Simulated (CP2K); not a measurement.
# HCN (hydrogen cyanide) at PBE/cc-pVTZ

Aim: the vertical singlet–triplet gap of HCN (hydrogen cyanide) at PBE/cc-pVTZ, from 2 runs. 

Program for the calculation: CP2K 2026.2.

4 further runs of the same task are left out: 4 that didn't finish.

**What was measured.**

From NIST CCCBDB, for the gas: dipole moment 2.98 D.

The results are compared with them further down.

### 1 Starting point

HCN: 3 atoms, total charge 0, spin state singlet. As SMILES, `C#N`. The coordinates come from a PBE0-D4/def2-TZVP relaxation.

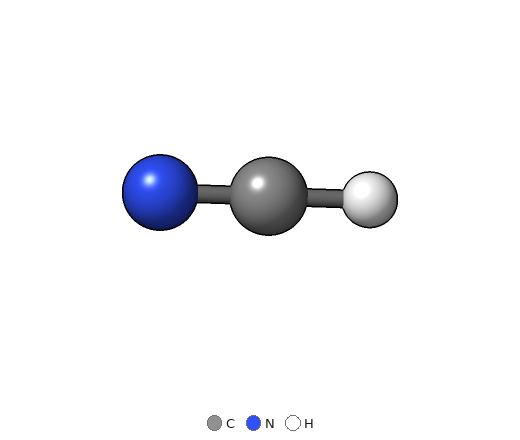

The structure, seen from a chosen angle (carbon grey, nitrogen blue, hydrogen white).

### 2 The energy at PBE/cc-pVTZ

File molecule.inp:

```
&GLOBAL
   PROJECT molecule
   RUN_TYPE ENERGY
   PRINT_LEVEL MEDIUM
&END GLOBAL

&FORCE_EVAL
   METHOD Quickstep
   &DFT
      BASIS_SET_FILE_NAME ./cc_pvtz.basis
      POTENTIAL_FILE_NAME POTENTIAL
      CHARGE 0
      MULTIPLICITY 1
      &QS
         METHOD GAPW
         EPS_DEFAULT 1.0E-10
      &END QS
      ! plane-wave cutoff in Ry
      &MGRID
         CUTOFF 280
         REL_CUTOFF 50
         NGRIDS 4
      &END MGRID
      &POISSON
         PERIODIC NONE
         POISSON_SOLVER MULTIPOLE
      &END POISSON
      &SCF
         SCF_GUESS ATOMIC
         EPS_SCF 1.0E-07
         MAX_SCF 100
         ADDED_MOS 10
         &DIAGONALIZATION
            ALGORITHM STANDARD
         &END DIAGONALIZATION
         &MIXING
            METHOD DIRECT_P_MIXING
            ALPHA 0.4
         &END MIXING
      &END SCF
      &XC
         &XC_FUNCTIONAL
            &GGA_X_PBE
            &END GGA_X_PBE
            &GGA_C_PBE
            &END GGA_C_PBE
         &END XC_FUNCTIONAL
      &END XC
      ! extra output
      &PRINT
         &MOMENTS
            PERIODIC F
            REFERENCE COM
            MAX_MOMENT 1
         &END MOMENTS
         &MO ON
            ENERGIES T
            OCCUPATION_NUMBERS T
            NDIGITS 6
            &EACH
               QS_SCF 0
            &END EACH
            ADD_LAST NUMERIC
         &END MO
         &LOWDIN ON
         &END LOWDIN
         &HIRSHFELD OFF
         &END HIRSHFELD
      &END PRINT
   &END DFT
   ! structure
   &SUBSYS
      &CELL
         ABC [angstrom] 7.5 9.1 7.5
         PERIODIC NONE
      &END CELL
      &COORD
         C      3.741600     4.513400     3.741550
         N      3.999200     5.598800     4.002350
         H      3.500800     3.501200     3.497650
      &END COORD
      &KIND C
         BASIS_SET cc-pVTZ
         POTENTIAL ALL
         LEBEDEV_GRID 194
         RADIAL_GRID 100
      &END KIND
      &KIND N
         BASIS_SET cc-pVTZ
         POTENTIAL ALL
         LEBEDEV_GRID 194
         RADIAL_GRID 100
      &END KIND
      &KIND H
         BASIS_SET cc-pVTZ
         POTENTIAL ALL
         LEBEDEV_GRID 194
         RADIAL_GRID 100
      &END KIND
   &END SUBSYS
&END FORCE_EVAL
```

Started as:

```console
$ OMP_NUM_THREADS=1 cp2k.psmp molecule.inp > molecule.out
```

Log:

```text
CP2K| version string:                                       CP2K version 2026.2
[...]
 GLOBAL| Method name                                                        CP2K
[...]
 GLOBAL| Run type                                                         ENERGY
[...]
 DFT| Spin restricted Kohn-Sham (RKS) calculation                            RKS
 DFT| Multiplicity                                                             1
[...]
 DFT| Charge                                                                   0
[...]
 FUNCTIONAL| GGA_X_PBE:
[...]
 FUNCTIONAL| GGA_C_PBE:
[...]
 QS| Method:                                                                GAPW
[...]
 QS| Density cutoff [a.u.]:                                                140.0
[...]
 QS| Relative density cutoff [a.u.]:                                        25.0
[...]
                             - Atoms:                                          3
[...]
                             - Spherical basis functions:                     74
[...]
 Number of electrons:                                                         14
[...]
     1 P_Mix/Diag. 0.40E+00    0.5     0.98493557       -93.5020408854 -9.35E+01
[...]
    15 DIIS/Diag.  0.31E-07    0.5     0.00000004       -93.3438035312 -1.42E-14
  *** SCF run converged in    15 steps ***
[...]
  Overlap energy of the core charge distribution:               0.00003587409607
  Self energy of the core charge distribution:                -78.32279732110520
  Core Hamiltonian energy:                                    -14.33221413811383
  Hartree energy:                                              28.68074335041104
  Exchange-correlation energy:                                 -4.69557405484490
[...]
                     Mulliken Population Analysis
 #  Atom  Element  Kind  Atomic population                           Net charge
       1     C        1          6.096596                             -0.096596
       2     N        2          7.045780                             -0.045780
       3     H        3          0.857624                              0.142376
 # Total charge                             14.000000                  0.000000
[...]
  Dipole moment [Debye]
    X= -0.6557115E+00 Y= -0.2738305E+01 Z= -0.6639942E+00  Total=      2.8929498
 ENERGY| Total FORCE_EVAL ( QS ) energy [hartree]            -93.343803531235253
[...]
```

Wall time 8.7 s (1 thread of Arm Neoverse V1, shared host); peak memory 0.35 GiB.

### 3 The triplet at the same level

File calc.inp:

```
&force_eval
  method QS
  &dft
    basis_set_file_name ./cc_pvtz.basis
    potential_file_name POTENTIAL
    charge 0
    multiplicity 3
    spin_polarized T
    &qs
      method GAPW
      eps_default 1.0E-10
    &end
    ! plane-wave cutoff in Ry
    &mgrid
      cutoff 280
      rel_cutoff 50
      ngrids 4
    &end
    ! no periodic images
    &poisson
      periodic NONE
      poisson_solver MULTIPOLE
    &end
    ! SCF settings
    &scf
      scf_guess ATOMIC
      eps_scf 1.0E-06
      max_scf 30
      &ot ON
        minimizer DIIS
        preconditioner FULL_SINGLE_INVERSE
      &end
      &outer_scf
        eps_scf 1.0E-06
        max_scf 10
      &end
    &end
    ! functional
    &xc
      &xc_functional
        &gga_x_pbe
        &end
        &gga_c_pbe
        &end
      &end
    &end
    ! extra output
    &print
      &moments
        periodic F
        reference COM
        max_moment 1
      &end
      &mo_cubes
        nlumo 1
        nhomo -1
        write_cube F
      &end
      &lowdin ON
      &end
      &hirshfeld OFF
      &end
    &end
  &end
  &subsys
    &cell
      abc [angstrom] 7.5 9.1 7.5
      periodic NONE
    &end
    &coord
      C     -0.005600    -0.024400    -0.005600
      N      0.252000     1.061000     0.255200
      H     -0.246400    -1.036600    -0.249500
    &end
    &topology
      &center_coordinates
      &end
    &end
    &kind C
      basis_set cc-pVTZ
      potential ALL
      lebedev_grid 194
      radial_grid 100
    &end
    &kind N
      basis_set cc-pVTZ
      potential ALL
      lebedev_grid 194
      radial_grid 100
    &end
    &kind H
      basis_set cc-pVTZ
      potential ALL
      lebedev_grid 194
      radial_grid 100
    &end
  &end
&end

&global
  project_name calc
  run_type ENERGY
  print_level MEDIUM
&end
```

Started as:

```console
$ OMP_NUM_THREADS=1 cp2k.psmp calc.inp > calc.out
```

Log:

```text
CP2K| version string:                                       CP2K version 2026.2
[...]
 GLOBAL| Method name                                                        CP2K
[...]
 GLOBAL| Run type                                                         ENERGY
[...]
 DFT| Spin unrestricted (spin-polarized) Kohn-Sham calculation               UKS
 DFT| Multiplicity                                                             3
[...]
 DFT| Charge                                                                   0
[...]
 FUNCTIONAL| GGA_X_PBE:
[...]
 FUNCTIONAL| GGA_C_PBE:
[...]
 QS| Method:                                                                GAPW
[...]
 QS| Density cutoff [a.u.]:                                                140.0
[...]
 QS| Relative density cutoff [a.u.]:                                        25.0
[...]
                             - Atoms:                                          3
[...]
                             - Spherical basis functions:                     74
[...]
 Number of electrons:                                                          8
[...]
     1 OT DIIS     0.80E-01    1.0     0.33682399       -85.9578341490 -8.60E+01
[...]
    28 OT DIIS     0.80E-01    1.0     0.00000089       -93.0913284219 -4.42E-12
  *** SCF run converged in    28 steps ***
[...]
  Overlap energy of the core charge distribution:               0.00003587409607
  Self energy of the core charge distribution:                -78.32279732110520
  Core Hamiltonian energy:                                    -13.96417969789404
  Hartree energy:                                              28.56680719212338
  Exchange-correlation energy:                                 -4.73777186153408
[...]
                     Mulliken Population Analysis
 #  Atom  Element  Kind  Atomic population (alpha,beta) Net charge  Spin moment
       1     C        1         3.598753     2.557180    -0.155932     1.041573
       2     N        2         3.975567     3.010352     0.014081     0.965216
       3     H        3         0.425680     0.432469     0.141851    -0.006789
 # Total charge and spin        8.000000     6.000000     0.000000     2.000000
[...]
  Dipole moment [Debye]
    X= -0.4967367E+00 Y= -0.2079298E+01 Z= -0.5035385E+00  Total=      2.1963100
[...]
 HOMO - LUMO gap [eV] :    1.150689
 ENERGY| Total FORCE_EVAL ( QS ) energy [hartree]            -93.091328421938954
[...]
```

Run time: 5.5 min. Hardware: 1 thread of Arm Neoverse V1, shared host; peak memory 0.41 GiB.

### 4 Summary of results

At PBE/cc-pVTZ:

| quantity | value |
| --- | --- |
| singlet: total energy | -93.34380 Eh |
| singlet: dipole moment | 2.89 D |
| singlet: HOMO energy | -8.98 eV |
| singlet: LUMO energy | -0.74 eV |
| singlet: HOMO–LUMO gap | 8.23 eV |
| triplet: total energy | -93.09133 Eh |
| triplet: dipole moment | 2.20 D |
| triplet: HOMO energy (highest over α and β) | -2.37 eV |
| triplet: ⟨S²⟩ | 2.005 |
| vertical energy of the triplet above the singlet | 6.870 eV |

At this shape the triplet lies 6.87 eV (663 kJ/mol) above the singlet. At PBE/cc-pVTZ: The measured dipole moment is 2.98 D (NIST CCCBDB); the computed value is 0.09 D (2.9 %) too low.
